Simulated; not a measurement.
## I_F in LiF (Fm-3m), charge −1

One charge state (−1) of a substitutional impurity in LiF (Fm-3m), run in a cell of 54 host atoms with 1 F taken out and 1 I put in.

Calculated with an electronic-structure code; plane-wave PAW DFT, PBEsol and HSE06; relaxation and single points of a defect supercell at fixed charge in a uniform background.

## (1) The starting structure

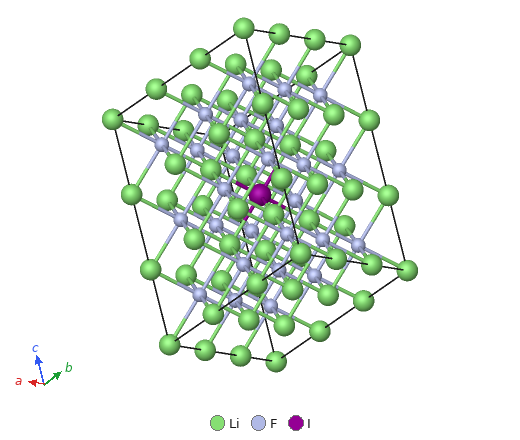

The cell as given, slightly off an axis (lithium green, fluorine light blue, iodine purple). Bonds to atoms that aren't drawn are left out. Some periodic images of atoms are drawn too.

The cell holds 54 atoms: 27 Li, 26 F and 1 I. Its edges and angles: a = 8.499 Å, b = 8.499 Å, c = 8.499 Å, α = 60.0°, β = 60.0°, γ = 60.0°. It derives from LiF (space group Fm-3m). Nearest the centre at fractional (0.500, 0.500, 0.500): I28 at 0.00 Å, Li29 at 2.00 Å, Li35 at 2.00 Å, Li51 at 2.00 Å, Li47 at 2.00 Å, Li45 at 2.00 Å, Li33 at 2.00 Å, F12 at 2.83 Å. The cell carries charge −1.

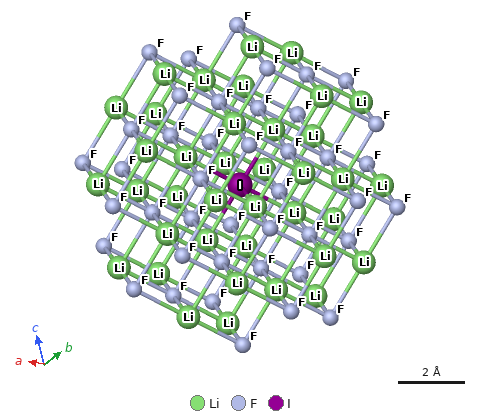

The atoms within 5 Å of the centre.

Coordinates:

```xyz
54
Lattice="0.0000 6.0099 6.0099 6.0099 0.0000 6.0099 6.0099 6.0099 0.0000" Properties=species:S:1:pos:R:3 pbc="T T T"
Li    0.0000    0.0000    0.0000
F     2.0033    2.0033    2.0033
Li    2.0033    2.0033    0.0000
F     4.0066    4.0066    2.0033
Li    4.0066    4.0066    0.0000
F     6.0099    6.0099    2.0033
Li    2.0033    0.0000    2.0033
F     4.0066    2.0033    4.0066
Li    4.0066    2.0033    2.0033
F     6.0099    4.0066    4.0066
Li    6.0099    4.0066    2.0033
F     8.0132    6.0099    4.0066
Li    4.0066    0.0000    4.0066
F     6.0099    2.0033    6.0099
Li    6.0099    2.0033    4.0066
F     8.0132    4.0066    6.0099
Li    8.0132    4.0066    4.0066
F    10.0165    6.0099    6.0099
Li    0.0000    2.0033    2.0033
F     2.0033    4.0066    4.0066
Li    2.0033    4.0066    2.0033
F     4.0066    6.0099    4.0066
Li    4.0066    6.0099    2.0033
F     6.0099    8.0132    4.0066
Li    2.0033    2.0033    4.0066
F     4.0066    4.0066    6.0099
Li    4.0066    4.0066    4.0066
I     6.0099    6.0099    6.0099
Li    6.0099    6.0099    4.0066
F     8.0132    8.0132    6.0099
Li    4.0066    2.0033    6.0099
F     6.0099    4.0066    8.0132
Li    6.0099    4.0066    6.0099
F     8.0132    6.0099    8.0132
Li    8.0132    6.0099    6.0099
F    10.0165    8.0132    8.0132
Li    0.0000    4.0066    4.0066
F     2.0033    6.0099    6.0099
Li    2.0033    6.0099    4.0066
F     4.0066    8.0132    6.0099
Li    4.0066    8.0132    4.0066
F     6.0099   10.0165    6.0099
Li    2.0033    4.0066    6.0099
F     4.0066    6.0099    8.0132
Li    4.0066    6.0099    6.0099
F     6.0099    8.0132    8.0132
Li    6.0099    8.0132    6.0099
F     8.0132   10.0165    8.0132
Li    4.0066    4.0066    8.0132
F     6.0099    6.0099   10.0165
Li    6.0099    6.0099    8.0132
F     8.0132    8.0132   10.0165
Li    8.0132    8.0132    8.0132
F    10.0165   10.0165   10.0165
```

Known beforehand: the electronic dielectric constant, 2.09, and the static one, 9.46, from a response run on this crystal (DFPT, PBEsol) at that run's own cell.

The cell's shortest repeat is 8.5 Å.

The total moment is held at 1 μB.

## (2) Geometry, PBEsol

Each atom starts 0.05 Å or so off its site in a random direction: a symmetric start keeps its symmetry, and would miss off-centre moves and Jahn–Teller distortions. Forces are taken at one point at (¼, ¼, ¼). The cell holds 1 electron more than the neutral one, with a uniform background that keeps it neutral on the whole. The electron count is odd, so at least one spin is unpaired; this run locks the moment at 1 μB.

The input, qm1_M1.relax/input.yaml:

```yaml
crystal:
  lattice:
    - [0.0, 2.00329385, 2.00329385]
    - [2.00329385, 0.0, 2.00329385]
    - [2.00329385, 2.00329385, 0.0]
  atoms:
    - { symbol: Li, position: [0.0, 0.0, 0.0] }
    - { symbol: F, position: [0.5, 0.5, 0.5] }
  supercell: [3, 3, 3]
  defects: [{ substitution: { at: 27, symbol: I } }]
total_charge: -1
basis:
  ecutwfc: 420
  xc_grid: 2
hamiltonian:
  xc: pbesol
  pseudopotentials: { kind: paw, paw: { folder: soft_1 }, xc_functional: pbe }
kpoints:
  mp_grid: { grid: [1, 1, 1], shift: [0.25, 0.25, 0.25] }
magnetization:
  spin_polarized: true
  initial_magnetization: 1
  spin_locking: { lock_magnetization: hard }
scf:
  occupations: { method: fixed }
  max_iter: 60
output:
  forces: true
  charged_corrections:
    epsilon: 2.09
    static_epsilon: 9.46
    defect_position: [0.5, 0.5, 0.5]
relax:
  f_tol: 0.02
  max_steps: 60
  random_displacement: { amplitude: 0.05, seed: 5047 }
checkpoint:
  write: "../qm1_M1.relax.run"
  compress: false
  write_wavefunctions: true
  write_every: 100000
```

Launch:

```console
$ dft run input.yaml --threads 4 --pin off --max-ram 14131MiB --backend cpu --events-out ev --progress --plain --runs-dir out
```

Numbers of over 12 decimals in the logs are rounded to 6 here.

Output:

```text
[... repeated set-up lines and file paths are left out, and long positions are rounded to six places ...]
Engine: dft, aarch64-unknown-linux-gnu
Pseudopotentials: kind: paw
Pseudopotential: Li, paw, valence charge 3, recommended cutoff 420 eV (normal), soft_1/Li.paw
Pseudopotential: F, paw, valence charge 7, recommended cutoff 420 eV (normal), soft_1/F.paw
Pseudopotential: I, paw, valence charge 17, recommended cutoff 420 eV (normal), soft_1/I.paw
Functional definition: PBEsol
  exchange = pbesol_x
  correlation = pbesol_c
Crystal: 54 atoms, lattice volume = 434.138 Å³
Basis set: ecut = 420 eV, 8441 PW (Γ), exchange–correlation on 120×120×120 points (8 copies of the dense FFT grid, shifted against one another)
Bands: 195, of which v1, the nominal top of the filled ones, is band 141 counted from 1 (140 counted from 0)
Symmetry: 1 space group operations
k-points: 1
Non-local potential: Li, projectors of the file, l = 0: 3, l = 1: 2, l = 2: 1
Non-local potential: F, projectors of the file, l = 0: 2, l = 1: 2, l = 2: 1
Non-local potential: I, projectors of the file, l = 0: 2, l = 1: 2, l = 2: 2, l = 3: 1
PAW form: soft (Blöchl's): semilocal exchange-correlation on the pseudo side does not see the compensation charge
PAW frozen core: F, regenerated for the run's functional, and the local potential with it (the file was generated under x = pbe(κ = 0.804, μ = 0.219515), c = pbe(β = 0.066725))
PAW frozen core: I, regenerated for the run's functional, and the local potential with it (the file was generated under x = pbe(κ = 0.804, μ = 0.219515), c = pbe(β = 0.066725))
PAW one-centre angular grid: Li, 110 points (default); XC on 64 Gauss nodes
PAW one-centre angular grid: F, 110 points (default); XC on 64 Gauss nodes
PAW one-centre angular grid: I, 590 points (default); XC on 64 Gauss nodes
Initial density: superposition of atomic densities (chi_scale 0.1, normalization cell, long waves kept (reshape's long-wave potential 0.97 eV rms))
Starting moments: Σ|m| = 1 μB on 54 of 54 sites
Initial wavefunctions: pseudopotential atomic-orbital guess
Functional: x = pbesol(κ = 0.804, μ = 0.123457), c = pbesol(β = 0.046)
SCF iter   1: F=—  HF=-33803.331349 eV  |F-HF|=—  |Δ(HF+E_count)|=         —  Δρ=4.83e-2 (↑4.83e-2 ↓4.81e-2)  dr2=5.98e1  dr2_m=1.07e-1  M=1.000 μB ∫|m|=1.036 μB  β_m=0.30  ethr=3.10e-3  ⟨swp⟩=6.0  Hψ=1342  notcnv=0  defer=104
preconditioner: auto → Resta (q_TF=auto, 2.537 Å⁻¹)  ε∞=3.6  [insulator: Δε(μ)=0.116 eV  Ē_g=14.170 eV  n_scr=112 (ndim 8)  ℏωp=22.8 eV  f_vac=0.000  ε∞_Penn≈3.6]
spin=Collinear: Resta preconditioning applied to the charge; magnetization (m = ρ↑ − ρ↓) channel mixes plain (no charge-response kernel on spin).
SCF iter   2: F=—  HF=-33792.487893 eV  |F-HF|=—  |Δ(HF+E_count)|=    1.08e1  Δρ=2.65e-2 (↑2.60e-2 ↓2.65e-2)  dr2=2.38e1  dr2_m=4.37e-2  M=1.000 μB ∫|m|=1.032 μB  β_m=0.49  ethr=3.10e-3  ⟨swp⟩=4.5  Hψ=718  notcnv=0  defer=101
SCF iter   3: F=—  HF=-33786.693671 eV  |F-HF|=—  |Δ(HF+E_count)|=    5.79e0  Δρ=9.24e-3 (↑9.24e-3 ↓9.24e-3)  dr2=1.54e0  dr2_m=4.80e-2  M=1.000 μB ∫|m|=1.057 μB  β_m=0.55  ethr=3.10e-3  ⟨swp⟩=4.0  Hψ=865  notcnv=0  defer=102
SCF iter   4: F=—  HF=-33786.371941 eV  |F-HF|=—  |Δ(HF+E_count)|=   3.22e-1  Δρ=3.38e-3 (↑3.14e-3 ↓3.38e-3)  dr2=1.69e-1  dr2_m=6.91e-3  M=1.000 μB ∫|m|=1.040 μB  β_m=0.64  ethr=5.46e-4  ⟨swp⟩=2.5  Hψ=584  notcnv=0  defer=103
SCF iter   5: F=—  HF=-33786.370735 eV  |F-HF|=—  |Δ(HF+E_count)|=   1.21e-3  Δρ=1.27e-3 (↑1.18e-3 ↓1.27e-3)  dr2=1.79e-2  dr2_m=3.62e-4  M=1.000 μB ∫|m|=1.031 μB  β_m=0.67  ethr=6.02e-5  ⟨swp⟩=3.5  Hψ=637  notcnv=0  defer=105
SCF iter   6: F=—  HF=-33786.373340 eV  |F-HF|=—  |Δ(HF+E_count)|=   2.60e-3  Δρ=5.13e-4 (↑5.13e-4 ↓4.73e-4)  dr2=2.85e-3  dr2_m=5.87e-5  M=1.000 μB ∫|m|=1.031 μB  β_m=0.74  ethr=6.37e-6  ⟨swp⟩=2.5  Hψ=523  notcnv=0  defer=105
SCF iter   7: F=—  HF=-33786.374214 eV  |F-HF|=—  |Δ(HF+E_count)|=   8.74e-4  Δρ=6.55e-5 (↑6.33e-5 ↓6.55e-5)  dr2=7.25e-5  dr2_m=1.81e-6  M=1.000 μB ∫|m|=1.031 μB  β_m=0.87  ethr=1.01e-6  ⟨swp⟩=2.0  Hψ=471  notcnv=0  defer=105
SCF iter   8: F=—  HF=-33786.374252 eV  |F-HF|=—  |Δ(HF+E_count)|=   3.81e-5  Δρ=4.21e-5 (↑4.01e-5 ↓4.21e-5)  dr2=1.68e-5  dr2_m=1.09e-7  M=1.000 μB ∫|m|=1.031 μB  β_m=0.80  ethr=3.56e-9  ⟨swp⟩=4.0  Hψ=1125  notcnv=0
SCF iter   9: F=-33786.374248 eV  HF=-33786.374250 eV  |F-HF|=1.70e-6  |Δ(HF+E_count)|=   2.56e-6  Δρ=1.49e-5 (↑1.49e-5 ↓1.45e-5)  dr2=2.41e-6  dr2_m=1.79e-8  M=1.000 μB ∫|m|=1.031 μB  ethr=3.56e-9  ⟨swp⟩=3.0  Hψ=902  notcnv=0
SCF 1 converged in 9 iterations: F = -33786.374248 eV  dr2 = 2.41e-6
  greatest PAW one-centre occupation: 1.000 electrons in one spin orbital (limit 2), on the Li atom at site 44 (counted from 0), in its partial waves of l = 0
relax step   1: F+E_penalty+E_count = -33786.37424794 eV  Δ(F+E_penalty+E_count) = +0.000e0 eV  max|allowed force component| = 6.623e0 eV/Å  Δτ_max = 0.0000 Å  (9 SCF iters, dr2 threshold 1.00e-5 eV, accepted)
[... the SCF cycles and remarks between the steps are left out from here to the last step ...]
relax step   2: F+E_penalty+E_count = -33790.28191386 eV  Δ(F+E_penalty+E_count) = -3.908e0 eV  max|allowed force component| = 2.670e0 eV/Å  Δτ_max = 0.1884 Å  (6 SCF iters, dr2 threshold 1.00e-4 eV, accepted)
relax step   3: F+E_penalty+E_count = -33791.58254816 eV  Δ(F+E_penalty+E_count) = -1.301e0 eV  max|allowed force component| = 1.339e-1 eV/Å  Δτ_max = 0.1985 Å  (6 SCF iters, dr2 threshold 1.00e-4 eV, accepted)
relax step   4: F+E_penalty+E_count = -33791.62548931 eV  Δ(F+E_penalty+E_count) = -4.294e-2 eV  max|allowed force component| = 4.972e-2 eV/Å  Δτ_max = 0.1942 Å  (7 SCF iters, dr2 threshold 1.12e-6 eV, accepted)
relax step   5: F+E_penalty+E_count = -33791.62731705 eV  Δ(F+E_penalty+E_count) = -1.828e-3 eV  max|allowed force component| = 4.244e-2 eV/Å  Δτ_max = 0.0303 Å  (6 SCF iters, accepted)
SCF iter   1: F=—  HF=-33791.626102 eV  |F-HF|=—  |Δ(HF+E_count)|=         —  Δρ=9.44e-4 (↑8.69e-4 ↓9.44e-4)  dr2=5.01e-3  dr2_m=2.34e-5  M=1.000 μB ∫|m|=1.030 μB  β_m=0.30  ethr=1.81e-5  ⟨swp⟩=6.0  Hψ=740  notcnv=0  defer=105
SCF iter   2: F=—  HF=-33791.627285 eV  |F-HF|=—  |Δ(HF+E_count)|=   1.18e-3  Δρ=6.80e-4 (↑6.24e-4 ↓6.80e-4)  dr2=2.70e-3  dr2_m=1.25e-5  M=1.000 μB ∫|m|=1.030 μB  β_m=0.65  ethr=1.78e-6  ⟨swp⟩=1.0  Hψ=406  notcnv=0  defer=105
SCF iter   3: F=—  HF=-33791.628598 eV  |F-HF|=—  |Δ(HF+E_count)|=   1.31e-3  Δρ=5.94e-5 (↑5.94e-5 ↓5.91e-5)  dr2=4.07e-5  dr2_m=2.54e-7  M=1.000 μB ∫|m|=1.030 μB  β_m=0.61  ethr=9.62e-7  ⟨swp⟩=2.0  Hψ=580  notcnv=0  defer=105
SCF iter   4: F=—  HF=-33791.629155 eV  |F-HF|=—  |Δ(HF+E_count)|=   5.58e-4  Δρ=2.58e-5 (↑2.55e-5 ↓2.58e-5)  dr2=6.54e-6  dr2_m=6.32e-8  M=1.000 μB ∫|m|=1.030 μB  β_m=0.80  ethr=1.45e-8  ⟨swp⟩=2.0  Hψ=491  notcnv=0  defer=105
SCF iter   5: F=—  HF=-33791.629159 eV  |F-HF|=—  |Δ(HF+E_count)|=   3.50e-6  Δρ=5.26e-6 (↑4.91e-6 ↓5.26e-6)  dr2=3.63e-7  dr2_m=3.05e-9  M=1.000 μB ∫|m|=1.030 μB  β_m=0.88  ethr=2.33e-9  ⟨swp⟩=2.0  Hψ=575  notcnv=0  defer=105
SCF iter   6: F=-33791.629159 eV  HF=-33791.629159 eV  |F-HF|=1.27e-9  |Δ(HF+E_count)|=   2.03e-7  Δρ=1.35e-6 (↑1.35e-6 ↓1.34e-6)  dr2=2.12e-8  dr2_m=1.99e-10  M=1.000 μB ∫|m|=1.030 μB  ethr=3.56e-11  ⟨swp⟩=4.0  Hψ=966  notcnv=0
SCF 6 converged in 6 iterations: F = -33791.629159 eV  dr2 = 2.12e-8
relax step   6: F+E_penalty+E_count = -33791.62915906 eV  Δ(F+E_penalty+E_count) = -1.842e-3 eV  max|allowed force component| = 6.681e-3 eV/Å  Δτ_max = 0.0241 Å  (6 SCF iters, accepted)
NSCF: frozen V_eff on 1 k-points
the band table was solved once a step of the walk had ended and its energy, with any forces and stress, was formed, with the checks that follow a solve (1895 applications of the Hamiltonian). They found nothing against the state; [...]
SCF converged after 6 iterations
Stability checked in part: among states of this total moment the steps that led to this state did not find it unstable. No probe was made; neither looks for a lower state of another moment (fixed_total_moment; see scf.lower_state_search)
Magnetization: 1.0000 μB (141.0000 up, 140.0000 down)
Absolute magnetization: 1.0333 μB (∫|ρ↑−ρ↓|, with the PAW one-centre terms)
Spin contamination: 0.0005 ħ² per cell (⟨S²⟩ above its minimum at these occupations)
Per-site moments (μB) at R_I (Å): [(0.00511596, 0.794413), (0.0037248, 0.817080), (0.00589007, 0.786395), [... 51 left out ...]
Free energy (F): -33791.629159 eV
Harris-Foulkes:  -33791.629159 eV  (|F-HF|=1.27e-9)
Internal energy: -33791.629159 eV  (E = F + TS)
E sigma→0 (E₀):  -33791.629159 eV
Fermi energy:    11.126518 (↑ 11.126518, ↓ 4.374223) eV
--- Per-component energies (eV) ---
  E_band       = -3278.654506
  E_kinetic    = 5832.413761
  E_local      = -18387.904900  (includes V_loc(G=0)·N_el)
  E_nonlocal   = 1882.223368
  E_hartree    = 6553.835448
  E_xc         = -2366.890615
  E_vxc        = -3031.135058  (∫ρ·V_xc dr)
  E_paw        = -10478.618680  (= ΣΔE_a)
  E_vpaw       = -2681.948190  (= ΣTr[D̂ρ^β])
  E_aug_tail   = 0.023070  (compensation charges beyond the density's cutoff)
  E_ewald      = -16828.226257
  E_core_change = 1.515645  (= ΣΔE_core)
  E_smearing   = -0.000000  (= −TS)
  E_closure    = 0.000000  (closes the sum)
  E_deformation_potential = -16.635215  (in the stress; not in F)
  Σ components = -33791.629159   (vs F -33791.629159, Δ=0.00e0)
--- Forces (eV/Å), atoms counted from 1 ---
  atom   1  Li     0.00018232     0.00004188    -0.00024864
  atom   2  F     -0.00246063    -0.00050156    -0.00059875
  [... 7 atoms left out ...]
  atom  10  F     -0.00004004    -0.00638111     0.00583824
  [... 13 atoms left out ...]
  atom  24  F      0.00128021     0.00287013     0.00248912
  [... 3 atoms left out ...]
  atom  28  I      0.00067980     0.00002871     0.00007259
  atom  29  Li     0.00093607     0.00193076     0.00109849
  [... 2 atoms left out ...]
  atom  32  F     -0.00128122    -0.00295433    -0.00225771
  atom  33  Li    -0.00082251     0.00523898    -0.00130129
  [... 1 atom left out ...]
  atom  35  Li    -0.00434521    -0.00058497     0.00036280
  [... 9 atoms left out ...]
  atom  45  Li     0.00356963     0.00087562    -0.00092705
  [... 1 atom left out ...]
  atom  47  Li     0.00051056    -0.00557642     0.00100262
  [... 3 atoms left out ...]
  atom  51  Li    -0.00104121    -0.00156791    -0.00013010
  [... 3 atoms left out ...]
  max |Σ_I F_I| component: 3.30e-6 eV/Å
--- Charged-cell corrections in eV (Makov–Payne, q = -1.000 e, ε = 9.460) ---
  F (periodic)     = -33791.629159  (uncorrected; the corrections below are reported, never added to it)
  E_corr1          = +0.290309  (monopole, q²α_M/2εL)
  F Makov-Payne    = -33791.338850  (F + E_corr1; no measured alignment; for a localised charge, not one spread in a band: unchecked)
  no potential alignment in this run, which stands beside a crystal: run the host's input off dft write-host-input, and read the two finished runs by dft place-levels (neither reads a slab, a wire or a sheet, whose cell leaves a vacuum)
--- Band table (eV) ---
  k-point 0 ↑: bands = ["-38.5475", "-38.5462", "-38.5315", "-38.5241", [... 187 left out ...] "19.0764", "19.1235", "19.2872", "19.3954"]
  k-point 0 ↓: bands = ["-38.5339", "-38.5323", "-38.5167", "-38.5096", [... 187 left out ...] "19.2127", "19.2404", "19.3976", "19.4962"]
--- Relaxed structure (6 steps of the walk, 6 accepted, 0 SCFs on fresh bases) ---
  F+E_penalty+E_count = -33791.62915906 eV   max|allowed force component| = 6.681e-3 eV/Å
  atoms:
    - { symbol: Li, position: [9.005273123290288e-5, -0.000224, 0.000290] }
    - { symbol: F, position: [0.166471, 0.167509, 0.165622] }
    [... 7 atoms left out ...]
    - { symbol: F, position: [0.153542, 0.495162, 0.503676] }
    [... 13 atoms left out ...]
    - { symbol: F, position: [0.506372, 0.150971, 0.845835] }
    [... 3 atoms left out ...]
    - { symbol: I, position: [0.500080, 0.499629, 0.500248] }
    - { symbol: Li, position: [0.304708, 0.304318, 0.673428] }
    [... 2 atoms left out ...]
    - { symbol: F, position: [0.493878, 0.848605, 0.154769] }
    - { symbol: Li, position: [0.304949, 0.715666, 0.304429] }
    [... 1 atom left out ...]
    - { symbol: Li, position: [0.305090, 0.674924, 0.715950] }
    [... 9 atoms left out ...]
    - { symbol: Li, position: [0.695269, 0.325171, 0.283883] }
    [... 1 atom left out ...]
    - { symbol: Li, position: [0.695218, 0.284230, 0.696088] }
    [... 3 atoms left out ...]
    - { symbol: Li, position: [0.695162, 0.695358, 0.326895] }
    [... 3 atoms left out ...]
```

Elapsed: 47 s, on 4 threads of Arm Neoverse V1, shared host; peak memory 1.2 GiB.

Step by step:

```csv
step,energy less that of the first step (eV),largest force component (eV/Å)
1,0.0000,6.6228
2,-3.9077,2.6699
3,-5.2083,0.1339
4,-5.2512,0.0497
5,-5.2531,0.0424
6,-5.2549,0.0067
```

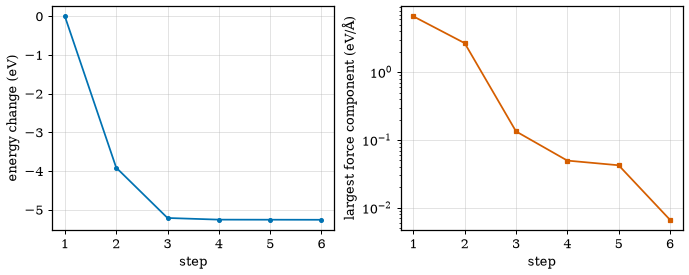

Energy and largest force along the relaxation.

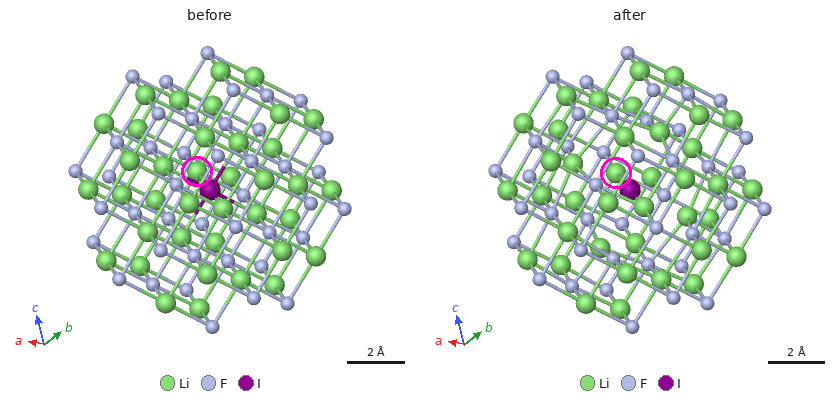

Before and after: the atoms that start within 5 Å of the centre. Li29, which moves most, is ringed if it is among them.

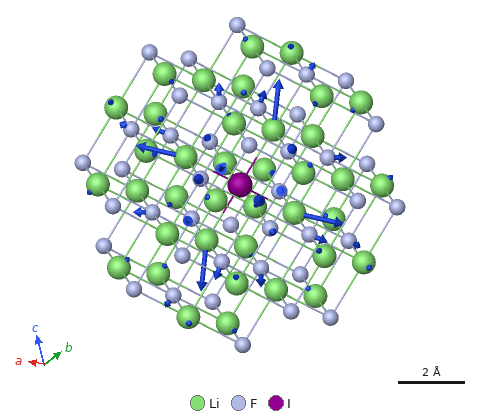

Displacements in the relaxation from the typed sites near the centre, exaggerated; the longest in the cell stands for 0.39 Å.

The atoms that moved most (Å, from the sites as typed, ahead of the random displacement):

| atom | dx | dy | dz | length |
| --- | --- | --- | --- | --- |
| Li29 | -0.134 | -0.133 | -0.346 | 0.394 |
| Li51 | 0.133 | 0.131 | 0.344 | 0.392 |
| Li45 | -0.347 | -0.127 | 0.123 | 0.389 |
| Li33 | 0.120 | -0.346 | 0.124 | 0.387 |
| Li47 | -0.119 | 0.347 | -0.123 | 0.386 |
| Li35 | 0.345 | 0.125 | -0.120 | 0.386 |
| F24 | -0.020 | 0.112 | -0.055 | 0.126 |
| F32 | 0.020 | -0.110 | 0.056 | 0.125 |

The largest force component ends at 0.0067 eV/Å, within the tolerance of 0.02 eV/Å. The energy fell by 5.25 eV, counted from the randomly displaced start.

Neighbours of I28 at the end:

| atom | distance (Å) |
| --- | --- |
| Li29 | 2.356 |
| Li45 | 2.356 |
| Li47 | 2.356 |
| Li33 | 2.356 |
| Li35 | 2.356 |
| Li51 | 2.356 |
| F40 | 2.949 |
| F12 | 2.949 |
| F44 | 2.950 |
| F10 | 2.950 |
| F16 | 2.950 |
| F46 | 2.950 |
| F22 | 2.950 |
| F26 | 2.950 |
| F24 | 2.951 |
| F30 | 2.951 |

(Part 1 of 3 ends here.)

[Logs are printed without paths, hosts, clocks, repeated set-up lines and the standing remarks that a program may print on its own settings, such as how far it seeks lower states.]

[Hosts, paths, dates, database ids (printed as entryN), source tags and the programs' standing remarks are cut or masked in the printed files.]

[A defect's name tells the site on which it was built; relaxed atoms can leave that site.]

[For some hosts the program warned that the k-mesh of the response run may be too coarse for force constants and the static dielectric constant; such warnings are not shown here.]
